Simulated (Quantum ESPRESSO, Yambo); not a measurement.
# SnS2 (P-3m1): G0W0 with Yambo, start to end, part 3 of 3

Wanted: ground state, empty states, screening and self-energy for SnS2 (P-3m1).

Quantum ESPRESSO 7.5 and Yambo 5.3.0; PBE and many-body steps on it, plane waves. Known limits of the many-body steps: not at the basis limit; no spin-orbit coupling; coarse k mesh.

So far. Step 3 (Bands along the symmetry lines): The gap is 1.368 eV, −0.076 eV from the run before at this level. Step 4 (Empty states on the mesh, 3×3×2 mesh, 117 bands): On this mesh the gap is 1.870 eV. The earlier step found 1.444 eV, so this mesh misses an edge.

## 6. Screening and self-energy, 3×3×2 mesh, 117 bands, screening to 129.3 eV

G0W0 replaces the xc potential by the self-energy, built once from these orbitals. Only a window of levels is corrected, while the sums run over the empty bands that the input names.

This step: G0W0 on PBE, plane waves, norm-conserving pseudopotentials.

Input file gw1.in:

```
HF_and_locXC
gw0
dyson
ppa
em1d
rim_cut
RandQpts= 1000000
RandGvec= 1 RL
EXXRLvcs= 84 Ry
VXCRLvcs= 336 Ry
Chimod= "HARTREE"
% BndsRnXp
 1 | 117 |
%
NGsBlkXp= 9.5 Ry
% LongDrXp
 1 | 1 | 1 |
%
% GbndRnge
 1 | 117 |
%
DysSolver= "n"
ExtendOut
PPAPntXp= 27.21138 eV
% QPkrange
 1 | 1 | 16 | 19 |
 4 | 4 | 16 | 19 |
%
```

Run with:

```
$ OMP_NUM_THREADS=1 mpirun -n 8 yambo -F gw1.in -J gw1 -C gw1 > gw1.log
```

The program printed:

```text
 Yambo, version 5.3.0

 [02] CORE Variables Setup
 =========================

  [... cell, symmetries and grids as in the set-up ...]

  [02.05] Energies & Occupations
  ==============================

  [X] === General ===
  [X] Electronic Temperature                        :  0.000000  0.000000 [eV K]
  [X] Bosonic    Temperature                        :  0.000000  0.000000 [eV K]
  [X] Finite Temperature mode                       : no
  [X] El. density                                   :  0.50124E+24 [cm-3]
  [X] Fermi Level                                   :  7.443394 [eV]

  [X] === Gaps and Widths ===
  [X] Conduction Band Min                           :  1.870315 [eV]
  [X] Valence Band Max                              :  0.000000 [eV]
  [X] Filled Bands                                  :  17
  [X] Empty Bands                                   :   18  117
  [X] Direct Gap                                    :  1.920360 [eV]
  [X] Direct Gap localized at k                     :  1
  [X] Indirect Gap                                  :  1.870315 [eV]
  [X] Indirect Gap between kpts                     :   1   4
  [X] Last valence band width                       :  1.427713 [eV]
  [X] 1st conduction band width                     :  1.258404 [eV]

 [03] Transferred momenta grid and indexing
 ==========================================

 IBZ Q-points                                      :   6
 BZ  Q-points                                      :  18

 K/Q-points units:
 rlu = crystal or reduced units; cc = cartesian coordinates; iku = interal k-units

 Q [1]          [rlu]:  0.000000  0.000000  0.000000
 Q [2]          [rlu]:  0.000000  0.000000 -0.500000
 Q [3]          [rlu]:  0.71465E-16  0.33333       0.0000
 Q [4]          [rlu]:  0.71465E-16  0.33333     -0.50000
 Q [5]          [rlu]:  0.333333  0.333333  0.000000
 Q [6]          [rlu]:  0.333333  0.333333 -0.500000

 [04] Coloumb potential Random Integration (RIM)
 ===============================================

  [04.01] RIM initialization
  ==========================

  * Diagonal components only detected *

  8 x (sBL volume)        :  0.240839 [a.u.]
  sBZ random points       :  1000000
  Points outside the sBZ  :   7994252
  RL volume               :  0.541887 [a.u.]
  Integrated volume       :  0.542276 [a.u.]

  [04.02] RIM integrals
  =====================

  Gamma point sphere radius             :  0.112856 [a.u.]
  Points outside the sphere             :   799564
  [Int_sBZ(q=0) 1/q^2]*(Vol_sBZ)^(-1/3) =:  7.694904
                                 should be <:  7.795600

  Summary of Coulomb integrals for non-metallic bands |Q|[au] RIM/Bare

  Q [1] 0.100000E-4 0.987083 * Q [2] 0.282088 0.996025
  Q [3] 0.351043 1.084584 * Q [4] 0.450339 1.046747
  Q [5] 0.608024 1.029769 * Q [6] 0.670274 1.022835

 [05] Dipoles
 ============

  [05.01] Setup: observables and procedures
  =========================================

  [WARNING] [x,Vnl] slows the Dipoles computation. To neglect it rename the ns.kb_pp file

 [06] Dynamic Dielectric Matrix (PPA)
 ====================================

 [SLK-Inversion]  Pools        :  2
 [SLK-Inversion]  BLACS grid   :  2  2

 [WR./gw1//ndb.pp]---------------------------------------------------------------
  Brillouin Zone Q/K grids (IBZ/BZ)                :   6  18   6  18
  RL vectors                                       :   7307 [WF]
  Coulomb cutoff potential                         : none
  Electronic Temperature                           :  0.000000 [K]
  Bosonic    Temperature                           :  0.000000 [K]
  PPA    diel. fun.  energies                      : Perdew, Burke & Ernzerhof(X)+Perdew, Burke & Ernzerhof(C)
  wavefunctions                                    : Perdew, Burke & Ernzerhof(X)+Perdew, Burke & Ernzerhof(C)
  Global Gauge                                     : length
  X matrix size                                    :  263
  X band range                                     :    1  117
  X e/h energy range                               : -1.000000 -1.000000 [eV]
  X Time ordering                                  : R
  X Hxc Kernel                                     : HARTREE
  X Drude frequency                                :  0.000000  0.000000
  X poles                                          :  100.0000 [o/o]
  RL vectors in the sum                            :   7307
  [r,Vnl] included                                 : yes
  Field direction                                  :  0.577350E-5  0.577350E-5  0.577350E-5
  BZ energy Double Grid                            : no
  BZ energy DbGd points                            : 0
  BZ Q point size factor                           : -1.000000
  X Optical Averaged directions                    : none

 [07] Local Exchange-Correlation + Non-Local Fock
 ================================================

 [VXC] Plane waves :   47651
 [EXS] Plane waves :   5943

 QP @ state[ 1 ] K range:  1  1
 QP @ state[ 1 ] b range:  16  19
 QP @ state[ 2 ] K range:   4   4
 QP @ state[ 2 ] b range:  16  19

 [xc] Functional : Perdew, Burke & Ernzerhof(X)+Perdew, Burke & Ernzerhof(C)
 [xc] LIBXC used to calculate xc functional
  PP Number of Atomic Species                      :  2
  NLCC RL compoments                               :   47651
  PP Number of Atomic Species                      :  2
  NLCC RL compoments                               :   47651

 [xc] E_xc :  -22.39137 [Ha]
      E_xc :  -44.78273 [Ry]

  Local XC kind (lXC) : Perdew, Burke & Ernzerhof(X)+Perdew, Burke & Ernzerhof(C)
  Non-Local XC kind (nlXC) : Hartree-Fock

  Corrections @ K [1] :  [eV]
 <16|nlXC|16> = -16.27635 -0.11498E-16 <16|lXC|16> = -13.63383  0.000000
 <17|nlXC|17> = -16.06832 -0.25700E-17 <17|lXC|17> = -13.50089 -0.47204E-16
 <18|nlXC|18> = -8.948305 -0.34444E-18 <18|lXC|18> = -13.07485  0.56645E-15
 <19|nlXC|19> = -6.255523  0.38540E-18 <19|lXC|19> = -10.90199  0.94408E-16

  Corrections @ K [4] :  [eV]
 <16|nlXC|16> = -15.59530 -0.78406E-17 <16|lXC|16> = -12.71528  0.70806E-16
 <17|nlXC|17> = -16.03539 -0.58425E-19 <17|lXC|17> = -13.33430 -0.28323E-15
 <18|nlXC|18> = -9.059582  0.69165E-18 <18|lXC|18> = -12.87059  0.70806E-16
 <19|nlXC|19> = -6.332874 -0.35315E-17 <19|lXC|19> = -11.00941  0.000000

 [08] Dyson equation: Newton solver
 ==================================

  [08.01] G0W0 (W PPA)
  ====================

  [  GW  ] Bands range     :    1  117
  [GW/PPA] G damping       :  0.100000 [eV]

  QP @ state[ 1 ] K range:  1  1
  QP @ state[ 1 ] b range:  16  19
  QP @ state[ 2 ] K range:   4   4
  QP @ state[ 2 ] b range:  16  19

   Sc/G bands                                       :    1  117
   Sc/G damping                                     :  0.100000 ev
   Sc bands terminator                              : no
   Sx RL components                                 :   5943

   QP @ state[ 1 ] K range                          :  1  1
   QP @ state[ 1 ] b range                          :  16  19
   QP @ state[ 2 ] K range                          :   4   4
   QP @ state[ 2 ] b range                          :  16  19
   GF energies kind                                 : Perdew, Burke & Ernzerhof(X)+Perdew, Burke & Ernzerhof(C)
   GF WF`s kind                                     : Perdew, Burke & Ernzerhof(X)+Perdew, Burke & Ernzerhof(C)
   Xs energies kind                                 : Perdew, Burke & Ernzerhof(X)+Perdew, Burke & Ernzerhof(C)
   Xs WF`s kind                                     : Perdew, Burke & Ernzerhof(X)+Perdew, Burke & Ernzerhof(C)

 [11] Game Over & Game summary
```

Numbers from this step:

- G0W0 gap on the points computed: 2.761 eV
- starting gap on the mesh: 1.870 eV
- k of the valence top: 0, 0, 0
- k of the conduction bottom: 0, 0.3333, -0.5
- least direct G0W0 gap on the computed points: 2.831 eV
- Z at the valence top: 0.7727
- Z at the conduction bottom: 0.7953

The gap on the mesh goes from 1.87 eV to 2.76 eV, a correction of +0.89 eV. The start differs from the 1.44 eV found before because the two sample other k points.

Limits: finite bands, cutoff and mesh; no spin-orbit coupling; coarse k mesh. v1 is the top filled band, c1 the lowest empty one. Levels before and after the correction, in eV, zero at the valence-band top of each column:

|  | conduction bottom | valence top |
| --- | --- | --- |
| Kohn-Sham | 1.87 | 0.00 |
| G0W0 | 2.76 | 0.00 |

|  | level | energy (eV) |
| --- | --- | --- |
| Kohn-Sham | Γ v2 | -0.317 |
| Kohn-Sham | Γ v1 | 0.000 |
| Kohn-Sham | Γ c1 | 1.920 |
| Kohn-Sham | Γ c2 | 3.729 |
| Kohn-Sham | (0 0.333 -0.5) v2 | -1.051 |
| Kohn-Sham | (0 0.333 -0.5) v1 | -0.501 |
| Kohn-Sham | (0 0.333 -0.5) c1 | 1.870 |
| Kohn-Sham | (0 0.333 -0.5) c2 | 4.985 |
| G0W0 | Γ v2 | -0.298 |
| G0W0 | Γ v1 | 0.000 |
| G0W0 | Γ c1 | 2.831 |
| G0W0 | Γ c2 | 4.532 |
| G0W0 | (0 0.333 -0.5) v2 | -1.129 |
| G0W0 | (0 0.333 -0.5) v1 | -0.515 |
| G0W0 | (0 0.333 -0.5) c1 | 2.761 |
| G0W0 | (0 0.333 -0.5) c2 | 5.782 |

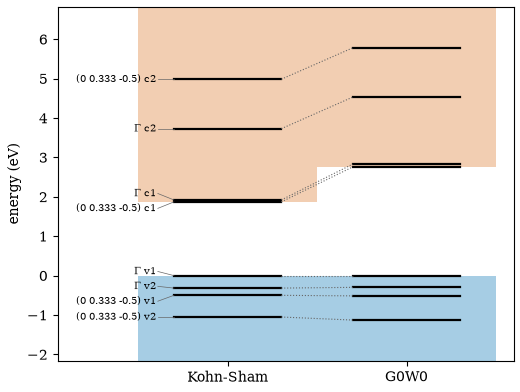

Levels before and after the correction. Shaded: valence and conduction bands.

## 7. Where the time went

Times are wall times on the hardware named with each run, good to a factor of about two.

| step | time | memory (GiB) |
| --- | --- | --- |
| ground state | 10 s | 0.65 |
| bands along the symmetry lines | 8.2 s | 0.56 |
| empty states on the mesh | 7.8 s | 0.62 |

## 8. Outcome

| Property | Result |
| --- | --- |
| PBE gap | 1.37 eV, indirect |
| G0W0 gap on the mesh | 2.76 eV |
| G0W0 gap over the zone (rigid shift) | 2.26 eV |
| GW settings | 3×3×2 mesh, 117 bands, screening to 129.3 eV, Godby-Needs plasmon pole |
| known limits | not at the basis limit; no spin-orbit coupling; coarse k mesh |

In words: G0W0 moves the gap on the mesh from 1.87 eV to 2.76 eV (+0.89 eV), with Z of 0.77 and 0.80 at the edges. The mesh misses the band edges by 0.50 eV in all; a rigid shift gives 2.26 eV for the zone. Only 2 of the mesh's irreducible points were corrected, so a valley elsewhere could overtake. The dearest step here is «screening and self-energy». Bands and cutoff are finite, so the gap is not at the basis limit. The miss can reach some tenths of an eV and take either sign; the mesh is an error of its own. In the G0W0 run levels were corrected at 2 k points alone, so a gap called «on the mesh» is the least over those, and an edge elsewhere would be missed. A denser mesh or path gives a starting gap of 1.37 eV: the GW mesh misses a band edge, so its gaps are not the fundamental one. The 3×3×2 mesh is coarse for this cell, which bears on the long-range parts of exchange and screening. The many-body steps are scalar-relativistic: spin-orbit coupling is not in them.

[Paths, hosts, dates, memory and timing lines, banners, echoed tables and standing remarks are left out of the program output.]

[Logs are printed without paths, hosts, clocks, repeated set-up lines and the standing remarks that a program may print on its own settings, such as how far it seeks lower states.]

[Runs of the session that timed out or met a known fault of the program may be left out.]

[Hosts, paths, dates, database ids (printed as entryN), source tags and the programs' standing remarks are cut or masked in the printed files.]
